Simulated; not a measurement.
# Ti: a line through an energy map, part 2 of 2

How does the energy of Ti (P6/mmm, No. 191; 3 atoms in the cell) vary with lattice constant a (and b), at lattice constant c = 2.933 Å?

DFT PBEsol, scalar-relativistic, plane waves, PAW.

**7. Grid point (4.488 Å, 2.933 Å)**

File input.yaml:

```yaml
crystal:
  lattice:
    - [4.4878, 0.0, 0.0]
    - [-2.2439, 3.8865488071, 0.0]
    - [0.0, 0.0, 2.9326]
  atoms:
    - { symbol: Ti, position: [0.0, 0.0, 0.0] }
    - { symbol: Ti, position: [0.3333333333, 0.6666666667, 0.5] }
    - { symbol: Ti, position: [0.6666666667, 0.3333333333, 0.5] }
basis:
  ecutwfc: 520.0
kpoints:
  mp_grid: { grid: [12, 12, 14] }
hamiltonian:
  xc: pbesol
  pseudopotentials: { kind: paw, paw: { folder: soft_1 } }
scf:
  occupations: { method: gaussian, width: 0.15 }
output:
  forces: true
  stress: true
  eigenvalues: true
```

Launch:

```sh
$ dft run input.yaml --threads 2 --pin off --max-ram 4096MiB --backend cpu --events-out ev --progress --plain --runs-dir out
```

What it wrote (excerpt; [...] marks lines left out):

```text
[...]
SCF converged after 8 iterations
Free energy (F): -7421.686092 eV
[...]
E sigma→0 (E₀):  -7421.669642 eV
Entropy (-TS):   -0.032899 eV (-10.966 meV/atom)
Fermi energy:    13.371288 eV
[...]
--- Forces (eV/Å), atoms counted from 1 ---
  atom   1  Ti     0.00000000    -0.00000000    -0.00000000
  atom   2  Ti     0.00000000     0.00000000     0.00000000
  atom   3  Ti     0.00000000    -0.00000000    -0.00000000
[...]
--- Stress (GPa, compression-positive) ---
       -0.922598       0.000000      -0.000000
        0.000000      -0.922598      -0.000000
       -0.000000      -0.000000     -10.196061
  P = ⅓ Tr σ = -4.0138 GPa (-40.138 kbar)
--- Band table (eV; the first three rows and the last of 152) ---
  k-point 0: bands = ["-43.2887", "-42.9937", "-42.7850", "-19.7246", "-19.7246", "-19.6262", "-19.6262", "-19.3949", "-19.1460", "-19.0398", "-18.9326", "-18.9326", "7.2500", "11.3228", "12.7114", "12.7114", "12.8195", "12.8195", "13.6234", "14.3295", "14.6969", "14.6969"]
[...]
```

Wall time 4.2 s (2 threads of Intel Xeon 6975P-C (Granite Rapids), shared host); peak memory 0.53 GiB.

That is 25 meV/atom from the zero.

**8. The run at (4.542 Å, 2.933 Å)**

Edit input.yaml of step 7 so:

```diff
@@ -2,4 +2,4 @@
   lattice:
-    - [4.4878, 0.0, 0.0]
-    - [-2.2439, 3.8865488071, 0.0]
+    - [4.542, 0.0, 0.0]
+    - [-2.271, 3.933487384, 0.0]
     - [0.0, 0.0, 2.9326]
```

Launch:

```sh
$ dft run input.yaml --threads 2 --pin off --max-ram 4096MiB --backend cpu --events-out ev --progress --plain --runs-dir out
```

What it wrote (excerpt; [...] marks lines left out):

```text
[...]
SCF converged after 8 iterations
Free energy (F): -7421.666623 eV
[...]
E sigma→0 (E₀):  -7421.649843 eV
Entropy (-TS):   -0.033562 eV (-11.187 meV/atom)
Fermi energy:    12.987915 eV
[...]
--- Forces (eV/Å), atoms counted from 1 ---
  atom   1  Ti     0.00000000    -0.00000000     0.00000000
  atom   2  Ti    -0.00000000     0.00000000     0.00000000
  atom   3  Ti    -0.00000000    -0.00000000    -0.00000000
[...]
--- Stress (GPa, compression-positive) ---
       -4.044056      -0.000000      -0.000000
       -0.000000      -4.044056      -0.000000
       -0.000000      -0.000000     -11.168758
  P = ⅓ Tr σ = -6.4190 GPa (-64.190 kbar)
--- Band table (eV; the first three rows and the last of 152) ---
  k-point 0: bands = ["-43.7064", "-43.4164", "-43.2317", "-20.1328", "-20.1328", "-20.0153", "-20.0153", "-19.8059", "-19.5778", "-19.4819", "-19.3883", "-19.3883", "6.9224", "11.0300", "12.3211", "12.3211", "12.4297", "12.4297", "13.1700", "13.8663", "14.2773", "14.2773"]
[...]
```

Wall time 3.8 s (2 threads of Intel Xeon 6975P-C (Granite Rapids), shared host); peak memory 0.53 GiB.

That is 32 meV/atom from the zero.

**9. The run at (4.569 Å, 2.933 Å)**

Edit input.yaml of step 8 so:

```diff
@@ -2,4 +2,4 @@
   lattice:
-    - [4.542, 0.0, 0.0]
-    - [-2.271, 3.933487384, 0.0]
+    - [4.5691, 0.0, 0.0]
+    - [-2.28455, 3.9569566724, 0.0]
     - [0.0, 0.0, 2.9326]
```

Launch:

```sh
$ dft run input.yaml --threads 2 --pin off --max-ram 4096MiB --backend cpu --events-out ev --progress --plain --runs-dir out
```

What it wrote (excerpt; [...] marks lines left out):

```text
Warning: <dir> the record states the generating functional pbe (its physics header spells it `PBE`), which answers neither for hamiltonian.xc's functional nor for the pbesol family's — results may be inconsistent (PPs are generated against a specific XC)
Warning: RAYON_NUM_THREADS=2 ignored (pool sized by the plan → 2); use --threads N
[...]
[... 3 set-up lines as earlier in the session ...]
[...]
Crystal: 3 atoms, lattice volume = 53.021 Å³
Basis set: ecut = 520 eV, 1445 PW (Γ), exchange–correlation on 72×72×48 points (8 copies of the dense FFT grid, shifted against one another)
Bands: 22, of which v1, the nominal top of the filled ones, is band 18 counted from 1 (17 counted from 0)
[... 1 set-up line as earlier in the session ...]
Space group: P6/mmm (ITA 191), of the structure as read, at distance tolerance 3.8e-5 Å
k-points: 152 of 2016
[...]
SCF iter   1: F=—  HF=-7422.450755 eV  |F-HF|=—  |Δ(HF+E_count)|=         —  Δρ=6.65e-2  dr2=2.72e0  ethr=3.10e-3  ⟨swp⟩=3.0  Hψ=11273  notcnv=0
[...]
SCF iter   8: F=-7421.647914 eV  HF=-7421.647914 eV  |F-HF|=2.46e-8  |Δ(HF+E_count)|=   7.72e-8  Δρ=5.32e-6  dr2=2.59e-8  ethr=2.78e-10  ⟨swp⟩=4.4  Hψ=10926  notcnv=0
the search or the solves at the SCF's close seem to have found levels that the self-consistency loop had missed (the run counts 1). By its estimate they hold under 1e-12 electrons; where the run keeps them, the occupations were computed again with them
[...]
SCF converged after 8 iterations
Free energy (F): -7421.647914 eV
[...]
E sigma→0 (E₀):  -7421.631025 eV
Entropy (-TS):   -0.033779 eV (-11.260 meV/atom)
Fermi energy:    12.800383 eV
[...]
--- Forces (eV/Å), atoms counted from 1 ---
  atom   1  Ti     0.00000000     0.00000000     0.00000000
  atom   2  Ti     0.00000000     0.00000000     0.00000000
  atom   3  Ti     0.00000000    -0.00000000     0.00000000
[...]
--- Stress (GPa, compression-positive) ---
       -5.502511       0.000000       0.000000
        0.000000      -5.502511       0.000000
        0.000000       0.000000     -11.591901
  P = ⅓ Tr σ = -7.5323 GPa (-75.323 kbar)
--- Band table (eV; the first three rows and the last of 152) ---
[... band rows left out ...]
[...]
```

It took 4 s on 2 threads of Intel Xeon 6975P-C (Granite Rapids), shared host; peak memory 0.53 GiB.

On the map this point reads 38 meV/atom.

**10. Grid point (4.623 Å, 2.933 Å)**

Edit input.yaml of step 9 so:

```diff
@@ -2,4 +2,4 @@
   lattice:
-    - [4.5691, 0.0, 0.0]
-    - [-2.28455, 3.9569566724, 0.0]
+    - [4.6233, 0.0, 0.0]
+    - [-2.31165, 4.0038952493, 0.0]
     - [0.0, 0.0, 2.9326]
```

Launch:

```sh
$ dft run input.yaml --threads 2 --pin off --max-ram 4096MiB --backend cpu --events-out ev --progress --plain --runs-dir out
```

What it wrote (excerpt; [...] marks lines left out):

```text
Warning: <dir> the record states the generating functional pbe (its physics header spells it `PBE`), which answers neither for hamiltonian.xc's functional nor for the pbesol family's — results may be inconsistent (PPs are generated against a specific XC)
Warning: RAYON_NUM_THREADS=2 ignored (pool sized by the plan → 2); use --threads N
[...]
[... 3 set-up lines as earlier in the session ...]
[...]
Crystal: 3 atoms, lattice volume = 54.286 Å³
Basis set: ecut = 520 eV, 1445 PW (Γ), exchange–correlation on 72×72×48 points (8 copies of the dense FFT grid, shifted against one another)
Bands: 22, of which v1, the nominal top of the filled ones, is band 18 counted from 1 (17 counted from 0)
[... 2 set-up lines as earlier in the session ...]
k-points: 152 of 2016
[...]
SCF iter   1: F=—  HF=-7422.403757 eV  |F-HF|=—  |Δ(HF+E_count)|=         —  Δρ=6.60e-2  dr2=2.73e0  ethr=3.10e-3  ⟨swp⟩=3.0  Hψ=11286  notcnv=0
[...]
SCF iter   8: F=-7421.593525 eV  HF=-7421.593525 eV  |F-HF|=1.60e-8  |Δ(HF+E_count)|=   6.88e-8  Δρ=4.27e-6  dr2=1.70e-8  ethr=2.78e-10  ⟨swp⟩=4.4  Hψ=10903  notcnv=0
[...]
SCF converged after 8 iterations
Free energy (F): -7421.593525 eV
[...]
E sigma→0 (E₀):  -7421.576521 eV
Entropy (-TS):   -0.034007 eV (-11.336 meV/atom)
Fermi energy:    12.433403 eV
[...]
--- Forces (eV/Å), atoms counted from 1 ---
  atom   1  Ti    -0.00000000    -0.00000000     0.00000000
  atom   2  Ti    -0.00000000     0.00000000     0.00000000
  atom   3  Ti     0.00000000    -0.00000000     0.00000000
[...]
--- Stress (GPa, compression-positive) ---
       -8.223228      -0.000000       0.000000
       -0.000000      -8.223228       0.000000
        0.000000       0.000000     -12.326608
  P = ⅓ Tr σ = -9.5910 GPa (-95.910 kbar)
--- Band table (eV; the first three rows and the last of 152) ---
  k-point 0: bands = ["-44.3108", "-44.0283", "-43.8750", "-20.7236", "-20.7236", "-20.5828", "-20.5828", "-20.4013", "-20.2004", "-20.1183", "-20.0441", "-20.0441", "6.4574", "10.6001", "11.7615", "11.7615", "11.8705", "11.8705", "12.5169", "13.2001", "13.6721", "13.6721"]
[...]
```

It took 3.3 s on 2 threads of Intel Xeon 6975P-C (Granite Rapids), shared host; peak memory 0.52 GiB.

Energy on the map's scale: 56 meV/atom.

**11. The run at (4.650 Å, 2.933 Å)**

Edit input.yaml of step 10 so:

```diff
@@ -2,4 +2,4 @@
   lattice:
-    - [4.6233, 0.0, 0.0]
-    - [-2.31165, 4.0038952493, 0.0]
+    - [4.6504, 0.0, 0.0]
+    - [-2.3252, 4.0273645378, 0.0]
     - [0.0, 0.0, 2.9326]
```

Launch:

```sh
$ dft run input.yaml --threads 2 --pin off --max-ram 4096MiB --backend cpu --events-out ev --progress --plain --runs-dir out
```

What it wrote (excerpt; [...] marks lines left out):

```text
[...]
SCF converged after 8 iterations
Free energy (F): -7421.558221 eV
[...]
E sigma→0 (E₀):  -7421.541201 eV
Entropy (-TS):   -0.034039 eV (-11.346 meV/atom)
Fermi energy:    12.253862 eV
[...]
--- Forces (eV/Å), atoms counted from 1 ---
  atom   1  Ti    -0.00000000    -0.00000000     0.00000000
  atom   2  Ti     0.00000000     0.00000000     0.00000000
  atom   3  Ti     0.00000000    -0.00000000     0.00000000
[...]
--- Stress (GPa, compression-positive) ---
       -9.488627      -0.000000       0.000000
       -0.000000      -9.488627       0.000000
        0.000000       0.000000     -12.643675
  P = ⅓ Tr σ = -10.5403 GPa (-105.403 kbar)
--- Band table (eV; the first three rows and the last of 152) ---
  k-point 0: bands = ["-44.5064", "-44.2266", "-44.0824", "-20.9150", "-20.9150", "-20.7676", "-20.7676", "-20.5942", "-20.4015", "-20.3235", "-20.2556", "-20.2556", "6.3090", "10.4592", "11.5816", "11.5816", "11.6906", "11.6906", "12.3062", "12.9855", "13.4766", "13.4766"]
[...]
```

It took 3.9 s on 2 threads of Intel Xeon 6975P-C (Granite Rapids), shared host; peak memory 0.51 GiB.

Energy on the map's scale: 68 meV/atom.

**12. What came out**

This closing draws on all 2 parts.

```
lattice constant a (and b) (Å)  step  energy (meV/atom)  slope (meV/atom per Å)  pressure (GPa)
                         4.380     3                 38                    −286             1.6
                         4.407     4                 32                    −200             0.1
                         4.434     5                 27                    −116            −1.4
                         4.461     6                 25                     −35            −2.7
                         4.488     7                 25                      44            −4.0
                         4.515     –                 28                     120            −5.2
                         4.542     8                 32                     194            −6.4
                         4.569     9                 38                     266            −7.5
                         4.596     –                 46                     335            −8.6
                         4.623    10                 56                     402            −9.6
                         4.650    11                 68                     466           −10.5
```

Energies count from the relaxed crystal. Rows without a step come from runs not printed here or follow by symmetry. Slopes come from the forces (and the stress, where the cell changes), not from differences of energies.

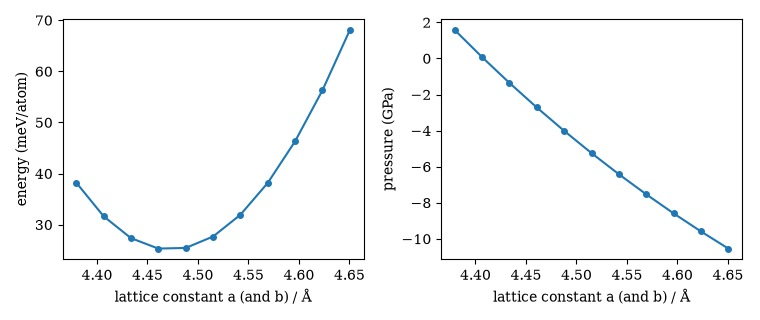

Energy and pressure along the line.

Of the points computed the energy is lowest at 4.461 Å, 25 meV/atom from the zero. Energies and slopes round the minimum, fitted together, put the minimum at 4.4726 Å, with a curvature of about 2900 meV/atom per Å². The highest point computed, at 4.650 Å, lies 43 meV/atom above the lowest. This is one cut through a surface in two coordinates; the map's lowest point lies off it.
